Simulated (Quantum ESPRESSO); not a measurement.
## Run report: TiSi, single-point calculation

- system: TiSi (Cmmm, 2 atoms in the cell)
- method: Kohn-Sham DFT of a periodic cell, PBE, SG15 PBE 1.2, no spin polarisation (Quantum ESPRESSO 7.5)

The structure derives from a Materials Project entry.

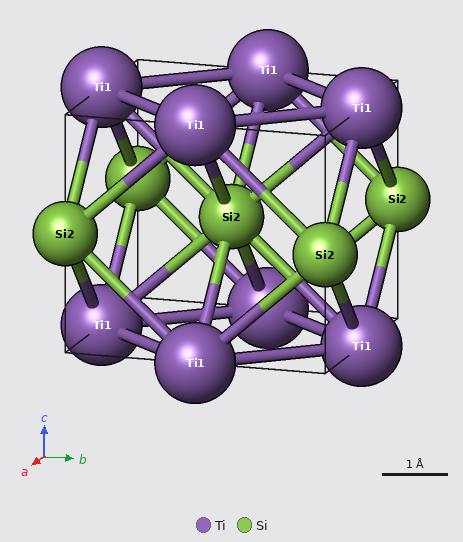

The input geometry (ball-and-stick view of the cell 2 times as large as that of the calculation, set on its symmetry axes, seen slightly off an axis; atoms are numbered from 1 in the order of the input). An atom can appear more than once, as a periodic image.

**The input**
```
&CONTROL
  calculation = 'scf'
  prefix = 'pwscf'
  outdir = './tmp'
  pseudo_dir = './pseudo'
  tprnfor = .true.
  tstress = .true.
  disk_io = 'nowf'
/
&SYSTEM
  ibrav = 0
  nat = 2
  ntyp = 2
  ecutwfc = 70
  nbnd = 14
  occupations = 'smearing'
  smearing = 'fd'
  degauss = 0.00367493
/
&ELECTRONS
  conv_thr = 4d-10
  electron_maxstep = 120
  mixing_beta = 0.5
/
ATOMIC_SPECIES
Ti    47.8670 Ti_ONCV_PBE-1.2.upf
Si    28.0850 Si_ONCV_PBE-1.2.upf
CELL_PARAMETERS angstrom
   1.8161780000   -2.1176240000    0.0000000000
   1.8161780000    2.1176240000    0.0000000000
   0.0000000000    0.0000000000    3.8039340000
ATOMIC_POSITIONS crystal
Ti     0.5000000000    0.5000000000    0.0000000000
Si     0.0000000000    0.0000000000    0.5000000000
K_POINTS automatic
5 5 4 0 0 0
```

Launched with:
```bash
OMP_NUM_THREADS=1 mpirun -n 2 pw.x -nk 2 -in pw.in > pw.out
```

**Output**
```
This program is part of the open-source Quantum ESPRESSO suite
     for quantum simulation of materials; please cite
         "P. Giannozzi et al., J. Phys.:Condens. Matter 21 395502 (2009);
         "P. Giannozzi et al., J. Phys.:Condens. Matter 29 465901 (2017);
         "P. Giannozzi et al., J. Chem. Phys. 152 154105 (2020);
          URL
     in publications or presentations arising from this work. More details at

     Message from routine setup:
     using ibrav=0 with symmetry is DISCOURAGED, use correct ibrav instead

     K-points division:     npool     =       2
     Subspace diagonalization in iterative solution of the eigenvalue problem:
     a serial algorithm will be used

     G-vector sticks info
     --------------------
     sticks:   dense  smooth     PW     G-vecs:    dense   smooth      PW
     Sum         615     615    185                15577    15577    2629

     Using Slab Decomposition

     bravais-lattice index     =            0
     lattice parameter (alat)  =       5.2719  a.u.
     unit-cell volume          =     197.4544 (a.u.)^3
     number of atoms/cell      =            2
     number of atomic types    =            2
     number of electrons       =        16.00
     number of Kohn-Sham states=           14
     kinetic-energy cutoff     =      70.0000  Ry
     charge density cutoff     =     280.0000  Ry
     scf convergence threshold =      4.0E-10
     mixing beta               =       0.5000
     number of iterations used =            8  plain     mixing
     Exchange-correlation= PBE
                           (   1   4   3   4   0   0   0)

     celldm(1)=   5.271907  celldm(2)=   0.000000  celldm(3)=   0.000000
     celldm(4)=   0.000000  celldm(5)=   0.000000  celldm(6)=   0.000000

     crystal axes: (cart. coord. in units of alat)
               a(1) = (   0.651013  -0.759067   0.000000 )
               a(2) = (   0.651013   0.759067   0.000000 )
               a(3) = (   0.000000   0.000000   1.363528 )

     reciprocal axes: (cart. coord. in units 2 pi/alat)
               b(1) = (  0.768034 -0.658704  0.000000 )
               b(2) = (  0.768034  0.658704 -0.000000 )
               b(3) = ( -0.000000  0.000000  0.733392 )

     PseudoPot. # 1 for Ti read from file:
     Ti_ONCV_PBE-1.2.upf
     Pseudo is Norm-conserving, Zval = 12.0
     Generated using ONCVPSP code by D. R. Hamann
     Using radial grid of  602 points,  6 beta functions with:
                l(1) =   0
                l(2) =   0
                l(3) =   1
                l(4) =   1
                l(5) =   2
                l(6) =   2

     PseudoPot. # 2 for Si read from file:
     Si_ONCV_PBE-1.2.upf
     Pseudo is Norm-conserving, Zval =  4.0
     Generated using ONCVPSP code by D. R. Hamann
     Using radial grid of  602 points,  4 beta functions with:
                l(1) =   0
                l(2) =   0
                l(3) =   1
                l(4) =   1

     atomic species   valence    mass     pseudopotential
     Ti               12.00    47.86700     Ti( 1.00)
     Si                4.00    28.08500     Si( 1.00)

      8 Sym. Ops., with inversion, found

   Cartesian axes

     site n.     atom                  positions (alat units)
         1        Ti     tau(   1) = (   0.6510128   0.0000000   0.0000000  )
         2        Si     tau(   2) = (   0.0000000   0.0000000   0.6817640  )

     number of k points=    27  Fermi-Dirac smearing, width (Ry)=  0.0037
                       cart. coord. in units 2pi/alat
        k(    1) = (   0.0000000   0.0000000   0.0000000), wk =   0.0200000
        k(    2) = (   0.0000000   0.0000000   0.1833479), wk =   0.0400000
        k(    3) = (   0.0000000   0.0000000  -0.3666958), wk =   0.0200000
        k(    4) = (   0.1536068   0.1317407   0.0000000), wk =   0.0800000
        k(    5) = (   0.1536068   0.1317407   0.1833479), wk =   0.1600000
        k(    6) = (   0.1536068   0.1317407  -0.3666958), wk =   0.0800000
        k(    7) = (   0.3072136   0.2634814   0.0000000), wk =   0.0800000
        k(    8) = (   0.3072136   0.2634814   0.1833479), wk =   0.1600000
        k(    9) = (   0.3072136   0.2634814  -0.3666958), wk =   0.0800000
        k(   10) = (   0.3072136  -0.0000000   0.0000000), wk =   0.0400000
        k(   11) = (   0.3072136  -0.0000000   0.1833479), wk =   0.0800000
        k(   12) = (   0.3072136  -0.0000000  -0.3666958), wk =   0.0400000
        k(   13) = (   0.4608204   0.1317407   0.0000000), wk =   0.0800000
        k(   14) = (   0.4608204   0.1317407   0.1833479), wk =   0.1600000
        k(   15) = (   0.4608204   0.1317407  -0.3666958), wk =   0.0800000
        k(   16) = (  -0.1536068  -0.3952222   0.0000000), wk =   0.0800000
        k(   17) = (  -0.1536068  -0.3952222   0.1833479), wk =   0.1600000
        k(   18) = (  -0.1536068  -0.3952222  -0.3666958), wk =   0.0800000
        k(   19) = (   0.0000000  -0.2634814   0.0000000), wk =   0.0400000
        k(   20) = (   0.0000000  -0.2634814   0.1833479), wk =   0.0800000
        k(   21) = (   0.0000000  -0.2634814  -0.3666958), wk =   0.0400000
        k(   22) = (   0.6144272  -0.0000000   0.0000000), wk =   0.0400000
        k(   23) = (   0.6144272  -0.0000000   0.1833479), wk =   0.0800000
        k(   24) = (   0.6144272  -0.0000000  -0.3666958), wk =   0.0400000
        k(   25) = (  -0.0000000  -0.5269629   0.0000000), wk =   0.0400000
        k(   26) = (  -0.0000000  -0.5269629   0.1833479), wk =   0.0800000
        k(   27) = (  -0.0000000  -0.5269629  -0.3666958), wk =   0.0400000

     Dense  grid:    15577 G-vectors     FFT dimensions: (  30,  30,  40)

     Initial potential from superposition of free atoms

     starting charge      15.8440, renormalised to      16.0000
     Starting wfcs are random

     Self-consistent Calculation

     iteration #  1     ecut=    70.00 Ry     beta= 0.50
     Davidson diagonalization with overlap
     ethr =  1.00E-02,  avg # of iterations =  9.7

     Threshold (ethr) on eigenvalues was too large:
     Diagonalizing with lowered threshold

     Davidson diagonalization with overlap
     ethr =  7.28E-04,  avg # of iterations =  1.3

     total energy              =    -123.30678351 Ry
     estimated scf accuracy    <       0.11192952 Ry

     iteration #  2     ecut=    70.00 Ry     beta= 0.50
     Davidson diagonalization with overlap
     ethr =  7.00E-04,  avg # of iterations =  2.5

     total energy              =    -123.32428894 Ry
     estimated scf accuracy    <       0.11461393 Ry

     iteration #  3     ecut=    70.00 Ry     beta= 0.50
     Davidson diagonalization with overlap
     ethr =  7.00E-04,  avg # of iterations =  1.3

     total energy              =    -123.34423040 Ry
     estimated scf accuracy    <       0.00362546 Ry

     iteration #  4     ecut=    70.00 Ry     beta= 0.50
     Davidson diagonalization with overlap
     ethr =  2.27E-05,  avg # of iterations =  3.1

     total energy              =    -123.34477334 Ry
     estimated scf accuracy    <       0.00026080 Ry

     iteration #  5     ecut=    70.00 Ry     beta= 0.50
     Davidson diagonalization with overlap
     ethr =  1.63E-06,  avg # of iterations =  3.5

     total energy              =    -123.34479170 Ry
     estimated scf accuracy    <       0.00001602 Ry

     iteration #  6     ecut=    70.00 Ry     beta= 0.50
     Davidson diagonalization with overlap
     ethr =  1.00E-07,  avg # of iterations =  2.0

     total energy              =    -123.34479458 Ry
     estimated scf accuracy    <       0.00000104 Ry

     iteration #  7     ecut=    70.00 Ry     beta= 0.50
     Davidson diagonalization with overlap
     ethr =  6.53E-09,  avg # of iterations =  2.2

     total energy              =    -123.34479478 Ry
     estimated scf accuracy    <       0.00000007 Ry

     iteration #  8     ecut=    70.00 Ry     beta= 0.50
     Davidson diagonalization with overlap
     ethr =  4.59E-10,  avg # of iterations =  1.8

     total energy              =    -123.34479479 Ry
     estimated scf accuracy    <          9.3E-09 Ry

     iteration #  9     ecut=    70.00 Ry     beta= 0.50
     Davidson diagonalization with overlap
     ethr =  5.81E-11,  avg # of iterations =  2.0

     End of self-consistent calculation

          k = 0.0000 0.0000 0.0000 (  1925 PWs)   bands (ev):

   -43.2909 -19.6817 -19.2737 -19.1962   1.7521  11.0453  11.7966  12.3074
    15.1041  15.7633  16.3307  18.6547  19.4566  19.7895

          k = 0.0000 0.0000 0.1833 (  1935 PWs)   bands (ev):

   -43.2900 -19.7027 -19.2728 -19.1955   2.3052   8.6361  12.4503  13.3370
    14.4963  15.4085  16.3707  20.0731  20.3497  21.0757

          k = 0.0000 0.0000-0.3667 (  1944 PWs)   bands (ev):

   -43.2891 -19.7236 -19.2719 -19.1947   3.1057   6.9732  12.6055  14.0230
    14.0703  15.1274  16.4139  20.3929  21.4813  21.8589

          k = 0.1536 0.1317 0.0000 (  1939 PWs)   bands (ev):

   -43.2669 -19.6572 -19.4340 -19.2177   2.5443  11.3305  11.4559  12.0265
    15.5697  15.6871  16.0378  16.1308  19.6415  19.9793

          k = 0.1536 0.1317 0.1833 (  1945 PWs)   bands (ev):

   -43.2661 -19.6763 -19.4321 -19.2169   3.0196   9.2298  11.9832  12.7958
    14.8976  15.2190  15.8214  17.2850  20.5118  21.6746

          k = 0.1536 0.1317-0.3667 (  1942 PWs)   bands (ev):

   -43.2653 -19.6953 -19.4303 -19.2160   3.6645   7.8413  12.4828  12.8368
    14.3514  14.8806  15.8862  18.2394  21.3831  22.0242

          k = 0.3072 0.2635 0.0000 (  1943 PWs)   bands (ev):

   -43.2279 -19.7354 -19.6173 -19.2006   4.7545   8.4681  10.7063  12.5085
    15.1089  15.7406  16.8969  17.9463  18.8479  21.3302

          k = 0.3072 0.2635 0.1833 (  1947 PWs)   bands (ev):

   -43.2272 -19.7322 -19.6333 -19.1997   4.9380   8.7112  10.5159  12.5121
    15.2227  15.4616  15.6865  17.0287  19.7435  21.3449

          k = 0.3072 0.2635-0.3667 (  1954 PWs)   bands (ev):

   -43.2264 -19.7290 -19.6492 -19.1988   5.1034   9.3821   9.9742  12.3215
    14.8303  15.2149  15.3543  16.8985  19.4047  20.9901

          k = 0.3072-0.0000 0.0000 (  1969 PWs)   bands (ev):

   -43.2425 -19.6321 -19.4495 -19.3888   3.5379  11.1696  11.5384  11.6699
    14.5747  15.4820  16.2040  16.4397  17.8990  19.9795

          k = 0.3072-0.0000 0.1833 (  1961 PWs)   bands (ev):

   -43.2417 -19.6492 -19.4472 -19.3875   3.9083   9.8429  11.7890  12.2821
    13.7023  15.5910  16.2095  17.3349  17.3515  22.3457

          k = 0.3072-0.0000-0.3667 (  1950 PWs)   bands (ev):

   -43.2410 -19.6662 -19.4449 -19.3862   4.3723   8.8167  11.9660  13.0980
    13.3129  14.6056  15.7100  18.1356  18.2556  21.6377

          k = 0.4608 0.1317 0.0000 (  1962 PWs)   bands (ev):

   -43.2050 -19.7116 -19.5950 -19.3847   5.7701   8.6080  11.1323  12.2168
    14.1847  14.6412  16.7247  17.7245  19.7810  20.2245

          k = 0.4608 0.1317 0.1833 (  1961 PWs)   bands (ev):

   -43.2043 -19.7087 -19.6097 -19.3832   5.8660   8.9198  10.6055  12.9521
    13.5235  15.0752  16.6524  17.3435  17.9216  20.0781

          k = 0.4608 0.1317-0.3667 (  1948 PWs)   bands (ev):

   -43.2036 -19.7058 -19.6244 -19.3817   5.9463   9.3308  10.2625  13.1190
    13.9782  14.9583  15.6228  16.5658  18.2077  19.4628

          k =-0.1536-0.3952 0.0000 (  1961 PWs)   bands (ev):

   -43.2064 -19.7015 -19.5974 -19.3734   5.0008   9.5321  11.3110  13.2944
    13.3994  14.3329  16.7976  18.2775  19.1477  19.7550

          k =-0.1536-0.3952 0.1833 (  1958 PWs)   bands (ev):

   -43.2057 -19.6989 -19.6126 -19.3721   5.2614   9.7075  10.4370  13.3340
    14.0434  14.7044  16.4262  16.8170  18.6281  20.7896

          k =-0.1536-0.3952-0.3667 (  1952 PWs)   bands (ev):

   -43.2049 -19.6961 -19.6279 -19.3708   5.5515   9.8125   9.9384  13.0816
    14.9756  14.9955  15.6366  16.1306  18.6509  19.8541

          k = 0.0000-0.2635 0.0000 (  1959 PWs)   bands (ev):

   -43.2448 -19.6359 -19.4054 -19.3980   3.0673  11.6162  11.7678  12.7109
    14.2460  14.3492  16.3212  17.1720  18.2573  19.9992

          k = 0.0000-0.2635 0.1833 (  1940 PWs)   bands (ev):

   -43.2440 -19.6539 -19.4041 -19.3962   3.5148   9.6216  12.5012  13.1477
    13.8297  14.4366  16.2908  17.7472  18.2848  21.6244

          k = 0.0000-0.2635-0.3667 (  1930 PWs)   bands (ev):

   -43.2432 -19.6718 -19.4028 -19.3946   4.1131   8.3158  12.2396  13.6739
    14.5583  14.7213  14.9207  17.6202  19.1688  23.4458

          k = 0.6144-0.0000 0.0000 (  1967 PWs)   bands (ev):

   -43.1690 -19.6965 -19.6295 -19.5610   7.3534  10.0164  10.1669  12.3613
    12.8561  13.7478  16.9537  17.0548  17.9539  20.8556

          k = 0.6144-0.0000 0.1833 (  1960 PWs)   bands (ev):

   -43.1683 -19.6943 -19.6273 -19.5743   7.6363   9.4322  10.1275  11.9903
    13.9476  14.9255  15.5268  17.0786  18.7652  20.4244

          k = 0.6144-0.0000-0.3667 (  1944 PWs)   bands (ev):

   -43.1677 -19.6922 -19.6251 -19.5875   7.9830   9.0258   9.9109  11.9923
    15.0183  15.4588  15.9255  17.0075  17.6088  18.8510

          k =-0.0000-0.5270 0.0000 (  1964 PWs)   bands (ev):

   -43.1699 -19.6998 -19.6130 -19.5625   6.4374  10.2395  12.1424  12.2734
    13.1280  13.2986  16.7236  17.1036  17.1761  19.5554

          k =-0.0000-0.5270 0.1833 (  1954 PWs)   bands (ev):

   -43.1692 -19.6975 -19.6112 -19.5761   6.7407   9.8734  10.9404  13.0034
    13.3507  14.7483  15.1951  17.2814  18.3046  19.0823

          k =-0.0000-0.5270-0.3667 (  1962 PWs)   bands (ev):

   -43.1685 -19.6952 -19.6094 -19.5897   7.0866   9.6892  10.3653  12.2488
    14.8806  15.5155  15.5770  16.3768  18.5583  18.6280

     the Fermi energy is    13.3361 ev

!    total energy              =    -123.34479479 Ry
     estimated scf accuracy    <          3.8E-10 Ry
     smearing contrib. (-TS)   =      -0.00139077 Ry
     internal energy E=F+TS    =    -123.34340402 Ry

     The total energy is F=E-TS. E is the sum of the following terms:
     one-electron contribution =     -45.37096889 Ry
     hartree contribution      =      29.00488507 Ry
     xc contribution           =     -16.90197851 Ry
     ewald contribution        =     -90.07534169 Ry

     convergence has been achieved in   9 iterations

     Forces acting on atoms (cartesian axes, Ry/au):

     atom    1 type  1   force =     0.00000000    0.00000000    0.00000000
     atom    2 type  2   force =     0.00000000    0.00000000    0.00000000

     Total force =     0.000000     Total SCF correction =     0.000000

     Computing stress (Cartesian axis) and pressure

          total   stress  (Ry/bohr**3)                   (kbar)     P=        3.56
   0.00017711   0.00000000   0.00000000           26.05        0.00        0.00
  -0.00000000   0.00001980   0.00000000           -0.00        2.91        0.00
   0.00000000   0.00000000  -0.00012421            0.00        0.00      -18.27

=------------------------------------------------------------------------------=
   JOB DONE.
=------------------------------------------------------------------------------=
```

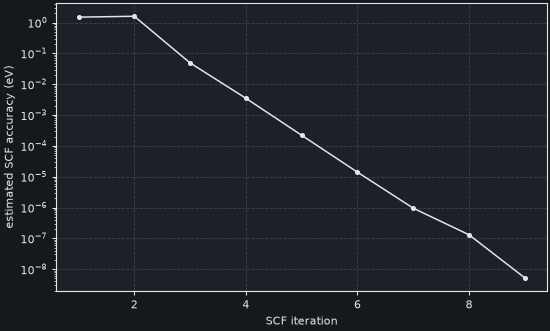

Convergence of the self-consistent field: estimated SCF accuracy against the iteration. The field takes 9 iterations in all.

**Key numbers**

- outcome: converged
- space group (tolerance 0.01 Å): Cmmm (65)
- electrons treated: 16
- free energy: −1678.1914 eV
- Fermi energy: 13.336 eV
- gap on the k-point mesh: none (metallic)
- pressure: 0.36 GPa
- largest force (length of the vector): under 0.001 eV/Å
- hardware: 2 threads of Arm Neoverse V1, 24 GiB of memory available, shared host
- wall time: 5.8 s (CPU time 12 s)
- peak memory: 0.1 GiB

Points of doubt noted for this run: coarse mesh.
